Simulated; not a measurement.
# RbBr: electron bands

RbBr in the cubic space group Pm3̄m; a = 4.126 Å. The bands below were taken from an LDA calculation by the program (a plane-wave cutoff of 420 eV and 8 × 8 × 8 k-points). Dots are the computed points. Zero is the top of the valence band.

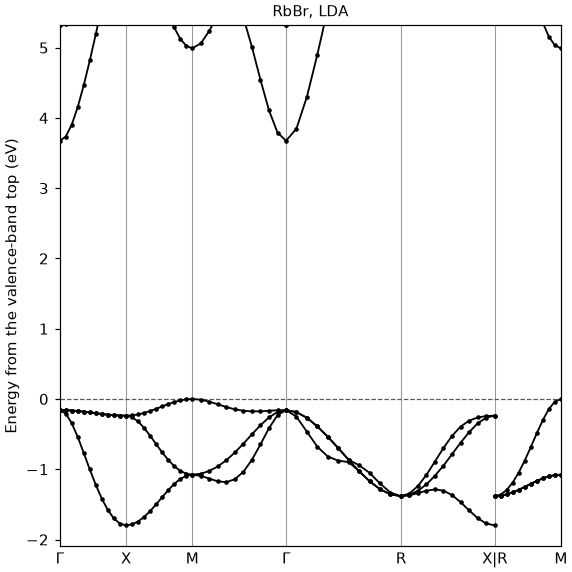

Along this path the valence-band top lies at M and the conduction-band bottom at Γ. That makes an indirect gap of 3.67 eV. Vertical transitions start at 3.83 eV, at Γ. The uppermost set of filled bands, three in number, spans 1.8 eV on these lines. Gaps from LDA tend to fall short of measured ones, often by a third or more. The run leaves out spin–orbit coupling, which splits some of these bands by up to a few tenths of an eV. This is not the usual form of RbBr, which has the space group Fm3̄m.

```
point  highest filled (eV)  lowest empty (eV)  difference (eV)
    Γ                −0.16               3.67             3.83
    X                −0.24               6.62             6.86
    M                 0.00               4.99             4.99
    R                −1.38               7.95             9.33
```

Some of these levels lie outside the frame of the plot.

Cost of the run (SCF, bands and DOS, LDA, RbBr, 2 atoms, k-mesh 8×8×8, cutoff 420 eV, dense mesh 10×10×10): 1.1 s of wall time on 8 threads of AMD EPYC 7B13 (Zen 3), shared host.
